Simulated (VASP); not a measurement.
# Which native defect does TiAs form most easily?, part 3 of 8

Wanted: a map of the native defects of TiAs, all in one supercell and at one level. The start is a cell from a database of measured crystal structures.

VASP 6.6.1, plane waves and PAW; the level of theory is named at each step.

So far. Step 2 (Relaxing the host crystal): The run ended after 10 ionic steps, 0.372 eV below its first step, once forces and stress met EDIFFG = -0.02. Step 3 (Relax the host again, on a new basis): The start already met the threshold, so nothing moved.

The database entry behind the starting cell differs from later determinations by our own check (an axis about 2.0 % long against later determinations), so it need not match the best structure at ambient conditions.

### 4. The supercell without the defect (continued)

Level of this step: PBEsol; plane waves and PAW (As, Ti) (VASP).

Force (size) by element, in eV/Å:

| element | atoms | mean | spread (r.m.s.) | least | largest |
| --- | --- | --- | --- | --- | --- |
| As | 16 | 0.0000 | 0.0000 | 0.0000 | 0.0000 |
| Ti | 16 | 0.0708 | 0.0000 | 0.0708 | 0.0708 |

The atoms with the largest values:

| atom | x, y, z (Å) | force (eV/Å) |
| --- | --- | --- |
| Ti32 | 1.80, 5.19, 1.40 | 0.0000, 0.0000, -0.0708 |
| Ti30 | -1.80, 5.19, 1.40 | 0.0000, 0.0000, -0.0708 |
| Ti29 | 0.00, 2.08, 1.40 | 0.0000, 0.0000, -0.0708 |
| Ti28 | 3.60, 4.16, 7.38 | 0.0000, 0.0000, -0.0708 |
| Ti27 | 5.40, 1.04, 7.38 | 0.0000, 0.0000, -0.0708 |
| Ti26 | 0.00, 4.16, 7.38 | 0.0000, 0.0000, -0.0708 |
| Ti25 | 1.80, 1.04, 7.38 | 0.0000, 0.0000, -0.0708 |
| Ti24 | 1.80, 5.19, 4.58 | 0.0000, 0.0000, 0.0708 |

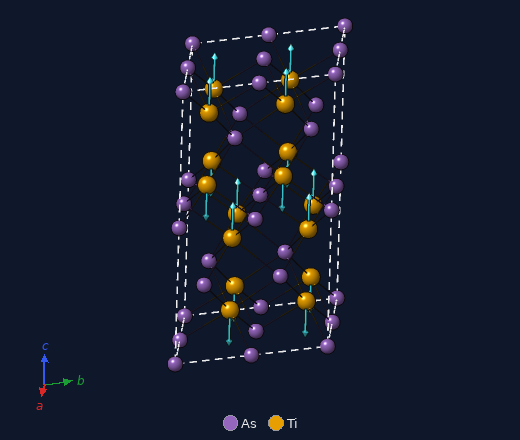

Force as arrows, the longest 0.0708 eV/Å. Bonds to atoms that aren't drawn are left out. Some periodic images of atoms are drawn too.

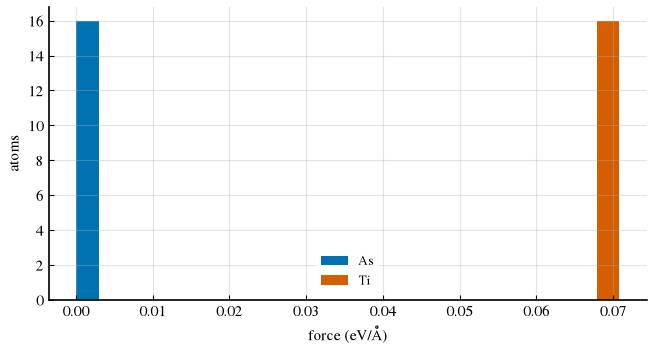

Force as a stacked histogram.

The host is treated as a metal, as its relaxation found a gap under 0.3 eV or none, and only the neutral defect is run.

### 5. Reference As

This step: PBEsol; plane waves and PAW (As) (VASP 6.6.1).

System of this step: As. The structure is trigonal, space group R-3m (No. 166). Conventional cell: a = 3.756 Å, b = 3.756 Å, c = 10.544 Å, α = 90.00°, β = 90.00°, γ = 120.00°. Nearest to As lie 3 As at 2.50 Å.

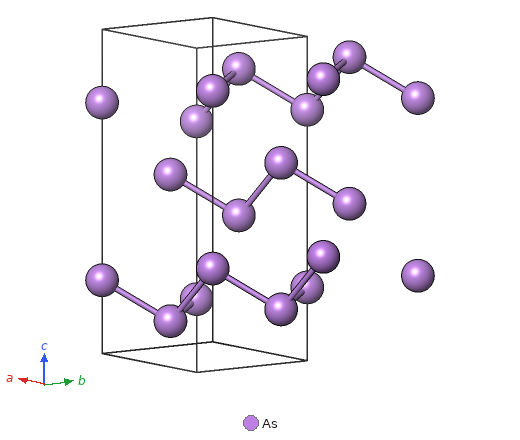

The cell of this step (arsenic purple). Bonds to atoms that aren't drawn are left out. 1×2×1 conventional cells are drawn. Some periodic images of atoms are drawn too.

The reference for As is its crystal, relaxed at the cutoff of the large cell.

INCAR

```
SYSTEM = As
PREC = Normal
ENCUT = 300
EDIFF = 1E-05
NELM = 120
ISMEAR = 0
SIGMA = 0.1
LREAL = Auto
ALGO = Fast
GGA = PS
NBANDS = 11
LORBIT = 11
LWAVE = .FALSE.
LCHARG = .FALSE.
KPAR = 8
IBRION = 2
NSW = 25
ISIF = 3
EDIFFG = -0.02
POTIM = 0.4
```

POSCAR

```
As
1.0
    3.6782193145     -1.8781913306      0.0000000000
    3.6782193145      1.8781913306      0.0000000000
    2.7191675635      0.0000000000      3.1085410986
As
2
Direct
    0.7740000000      0.7740000000      0.7740000000
    0.2260000000      0.2260000000      0.2260000000
```

KPOINTS

```
Automatic mesh
0
Gamma
9 9 9
0 0 0
```

Potentials, in the order of the species: As (PBE family, release 64).

The run is started by

```bash
mpirun -np 8 vasp_std
```

Log:

```text
[banner, memory and clock lines left out]
running    8 mpi-ranks, on    1 nodes
 distrk:  each k-point on    1 cores,    8 groups
 distr:  one band on    1 cores,    1 groups

 POSCAR found type information on POSCAR As
 POSCAR found :  1 types and       2 ions
 [... a notice as in an earlier step ...]

|                                                                             |
|               ----> ADVICE to this user running VASP <----                  |
|                                                                             |
|     You have a (more or less) 'small supercell' and for smaller cells       |
|     it is recommended to use the reciprocal-space projection scheme!        |
|     The real-space optimization is not efficient for small cells and it     |
|     is also less accurate ...                                               |
|     Therefore, set LREAL=.FALSE. in the INCAR file.                         |
|                                                                             |

 [... a notice as in an earlier step ...]

 LDA part: xc-table for (Slater+PW92), standard interpolation
 POSCAR, INCAR and KPOINTS ok, starting setup
 FFT: planning ... GRIDC
 FFT: planning ... GRID_SOFT
 FFT: planning ... GRID
 WAVECAR not read
 entering main loop
       N       E                     dE             d eps       ncg     rms          rms(c)
DAV:   1     0.181579183945E+02    0.18158E+02   -0.31020E+03  1878   0.486E+02
DAV:   2    -0.925239260061E+01   -0.27410E+02   -0.26130E+02  2584   0.956E+01
DAV:   3    -0.102347670628E+02   -0.98237E+00   -0.97971E+00  2255   0.188E+01
DAV:   4    -0.102387368770E+02   -0.39698E-02   -0.39696E-02  2165   0.142E+00
DAV:   5    -0.102387479531E+02   -0.11076E-04   -0.11077E-04  2216   0.727E-02    0.348E+00
RMM:   6    -0.102133490346E+02    0.25399E-01   -0.51559E-03  1870   0.460E-01    0.208E+00
RMM:   7    -0.102003856415E+02    0.12963E-01   -0.12378E-02  1888   0.768E-01    0.686E-02
RMM:   8    -0.102004113786E+02   -0.25737E-04   -0.75508E-04  1870   0.217E-01    0.237E-02
RMM:   9    -0.102004289967E+02   -0.17618E-04   -0.80014E-05  1861   0.710E-02    0.152E-02
RMM:  10    -0.102004300509E+02   -0.10542E-05   -0.83679E-06  1308   0.223E-02
   1 F= -.10200430E+02 E0= -.10199909E+02  d E =-.102004E+02
 curvature:   0.00 expect dE= 0.000E+00 dE for cont linesearch  0.000E+00
 trial: gam= 0.00000 g(F)=  0.162E-01 g(S)=  0.452E-02 ort = 0.000E+00 (trialstep = 0.100E+01)
 search vector abs. value=  0.207E-01
 bond charge predicted
       N       E                     dE             d eps       ncg     rms          rms(c)
DAV:   1    -0.102103551612E+02   -0.99262E-02   -0.37806E-01  1927   0.343E+00    0.235E-01
RMM:   2    -0.102104159364E+02   -0.60775E-04   -0.15706E-02  1870   0.802E-01    0.171E-01
RMM:   3    -0.102098458322E+02    0.57010E-03   -0.17508E-03  1870   0.286E-01    0.456E-02
RMM:   4    -0.102098312137E+02    0.14619E-04   -0.14674E-04  1870   0.922E-02    0.183E-02
RMM:   5    -0.102098265983E+02    0.46154E-05   -0.22905E-05  1503   0.333E-02
   2 F= -.10209827E+02 E0= -.10209285E+02  d E =-.939655E-02
[...]
3 F= -.10209879E+02 E0= -.10209338E+02  d E =-.944847E-02
[...]
4 F= -.10214997E+02 E0= -.10214383E+02  d E =-.511800E-02
[...]
5 F= -.10219074E+02 E0= -.10218457E+02  d E =-.919539E-02
[...]
6 F= -.10222526E+02 E0= -.10222025E+02  d E =-.345190E-02
[...]
7 F= -.10223657E+02 E0= -.10223213E+02  d E =-.458304E-02
 curvature:  -2.02 expect dE=-0.169E-03 dE for cont linesearch -0.276E-04
 ZBRENT: extrapolating
 opt :   2.6143  next Energy=   -10.223683 (dE=-0.461E-02)
 bond charge predicted
       N       E                     dE             d eps       ncg     rms          rms(c)
DAV:   1    -0.102237113397E+02   -0.56975E-04   -0.37719E-03  2221   0.332E-01    0.312E-02
RMM:   2    -0.102236933549E+02    0.17985E-04   -0.14687E-04  1868   0.776E-02    0.168E-02
RMM:   3    -0.102236834580E+02    0.98969E-05   -0.25168E-05  1648   0.308E-02
   8 F= -.10223683E+02 E0= -.10223246E+02  d E =-.460955E-02
 curvature:  -1.89 expect dE=-0.101E-03 dE for cont linesearch -0.218E-07
 trial: gam=-0.00768 g(F)=  0.643E-05 g(S)=  0.468E-04 ort = 0.771E-05 (trialstep = 0.159E+01)
 search vector abs. value=  0.534E-04
 reached required accuracy - stopping structural energy minimisation
```

Wall time 9 s (8 MPI ranks of Intel Xeon Platinum 8259CL at 2.50GHz (Skylake/Cascade Lake), shared host); peak memory 0.97 GiB; 55 s of CPU time.

OUTCAR, selected parts (step 5):

```text
   k-points           NKPTS =     85   k-points in BZ     NKDIM =     85   number of bands    NBANDS=     11

   ENCUT  =  300.0 eV  22.05 Ry    4.70 a.u.   5.83  5.83  5.83*2*pi/ulx,y,z

   NELECT =      10.0000    total number of electrons

 E-fermi :   5.5865

 k-point     1 :       0.0000    0.0000    0.0000
  band No.  band energies     occupation
      1      -9.5159      2.00000
      2       0.0698      2.00000
      3       3.2721      2.00000
      4       3.5424      2.00000
      5       3.5424      2.00000
      6       7.7328      0.00000
      7       8.7530      0.00000
      8       8.7530      0.00000
      9      12.0412      0.00000
     10      12.0412      0.00000
    ...

  Total        0.0246715      0.0303599      0.0298184     -0.0000000     -0.0000000     -0.0017550
  in kB        0.9468358      1.1651433      1.1443636     -0.0000000     -0.0000000     -0.0673526
  external PRESSURE =       1.0854475 kB  Pullay stress =       0.0000000 kB

 POSITION                                       TOTAL-FORCE (eV/Angst)
 -----------------------------------------------------------------------------------
      7.40722     -0.00000      2.28529        -0.008720      0.000000     -0.002690
      2.21776     -0.00000      0.68423         0.008720     -0.000000      0.002690
 -----------------------------------------------------------------------------------
    total drift:                               -0.000000     -0.000000      0.000000

  FREE ENERGIE OF THE ION-ELECTRON SYSTEM (eV)
  ---------------------------------------------------
  free  energy   TOTEN  =       -10.2236834580 eV

  energy  without entropy=      -10.2228088636  energy(sigma->0) =      -10.22324616

[... 1 part as in an earlier step ...]

[... 15 further parts left out ...]
```

The gap is read on the k-mesh alone, so it is an upper bound where the band edges lie off the mesh. The gap is under twice the smearing width, so the edge states are partly filled and the run can't tell a small gap from a semimetal. The run keeps the 12 symmetry operations of its start, so it cannot find a distortion of lower symmetry.

The steps of the relaxation:

| step | energy less that of the first step (eV) | largest force (eV/Å) | pressure (GPa) | volume (Å³) |
| --- | --- | --- | --- | --- |
| 1 | 0.0000 | 0.4574 | 0.92 | 42.95 |
| 2 | -0.0094 | 0.0625 | -1.16 | 43.57 |
| 3 | -0.0094 | 0.0904 | -1.09 | 43.52 |
| 4 | -0.0146 | 0.0320 | -0.62 | 42.99 |
| 5 | -0.0186 | 0.0559 | 0.19 | 42.05 |
| 6 | -0.0221 | 0.0200 | 0.14 | 41.90 |
| 7 | -0.0232 | 0.0054 | 0.12 | 41.77 |
| 8 | -0.0233 | 0.0091 | 0.11 | 41.75 |

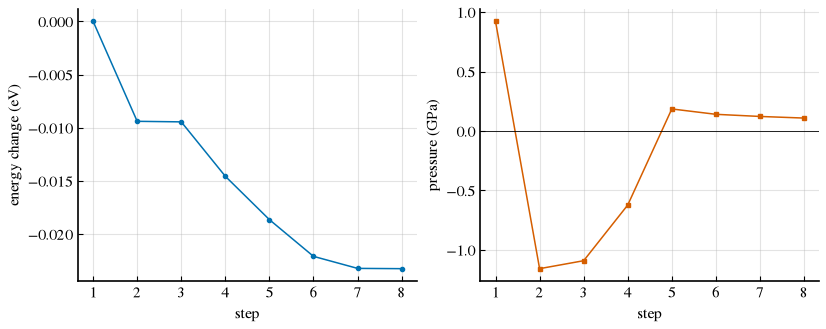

Energy and pressure along the relaxation.

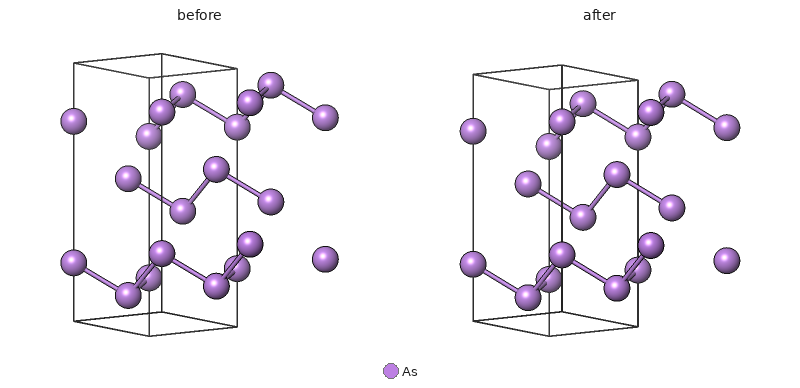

Before and after, at one scale. Bonds to atoms that aren't drawn are left out.

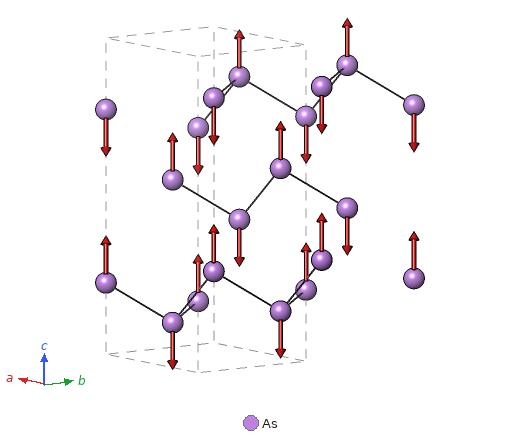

Displacements in the relaxation, exaggerated, measured against the changing cell; the longest in the cell stands for 0.04 Å. Bonds to atoms that aren't drawn are left out. 1×2×1 conventional cells are drawn. Some periodic images of atoms are drawn too.

| conventional cell, symmetrised | before | after | change |
| --- | --- | --- | --- |
| a (Å) | 3.756 | 3.789 | +0.9 % |
| b (Å) | 3.756 | 3.789 | +0.9 % |
| c (Å) | 10.544 | 10.073 | -4.5 % |
| volume (Å³/atom) | 21.48 | 20.87 | -2.8 % |

The atoms that moved most (Å, as changes of fractional coordinates times the final cell):

| atom | dx | dy | dz | length |
| --- | --- | --- | --- | --- |
| As1 | -0.043 | 0.000 | -0.013 | 0.044 |
| As2 | 0.043 | 0.000 | 0.013 | 0.044 |

The relaxed structure:

```
As
1.0
     3.53080   -1.89456   -0.05537
     3.53080    1.89456   -0.05537
     2.56339    0.00000    3.08026
As
2
Direct
  0.76958 0.76958 0.76958
  0.23042 0.23042 0.23042
```

Numbers from this step:

| Quantity | Value |
| --- | --- |
| electronic steps | 38 |
| electrons | 10 |
| free energy (TOTEN) | -10.22 eV |
| energy at zero smearing | -10.22 eV |
| Fermi energy | 5.587 eV |
| metallic | no |
| gap on the k-mesh | 0.09800 eV |
| least direct gap on the k-mesh | 0.5994 eV |

The run ended after 8 ionic steps, 0.023 eV below its first step, once forces and stress met EDIFFG = -0.02.

Energy at zero smearing: -10.22325 eV.

[end of part 3 of 8]

[Lines on the potential files, build, host, timing and source positions are cut from VASP's logs without a mark.]

[Logs are printed without paths, hosts, clocks, repeated set-up lines and the standing remarks that a program may print on its own settings, such as how far it seeks lower states.]

[Hosts, paths, dates, database ids (printed as entryN), source tags and the programs' standing remarks are cut or masked in the printed files.]

[Runs that stopped without an error message from VASP are left out.]

[In band tables of VASP the shares of atoms and orbitals are scaled to a sum of 1 inside the atoms' spheres.]
